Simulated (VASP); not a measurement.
# Band structure of RhSb, by element

RhSb in the orthorhombic space group Pnma; a = 5.972 Å, b = 3.862 Å and c = 6.324 Å. Calculated in VASP with the PBEsol functional (5 × 8 × 5 k-points). The size of the dots shows how much of each state lies on each element, as shares of the weight projected on atoms.

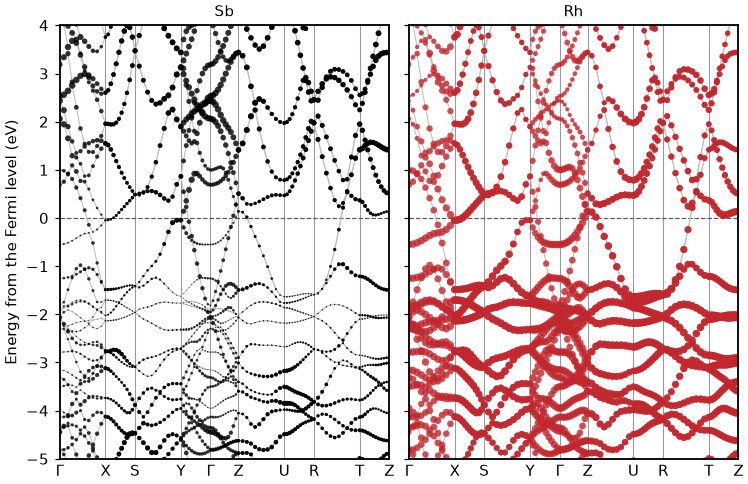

Within 0.3 eV of the Fermi level the states on these lines have 81 % of their weight on Rh and 19 % on Sb. Spin–orbit coupling is left out; with Sb in the crystal it would split and shift some of these bands, gaps included.

Measured cost: 5.8 min on 8 MPI ranks of AMD EPYC 7571, shared host (VASP, SCF and bands, PBEsol, SbRh, 8 atoms, k-mesh 5×8×5, cutoff 400 eV).
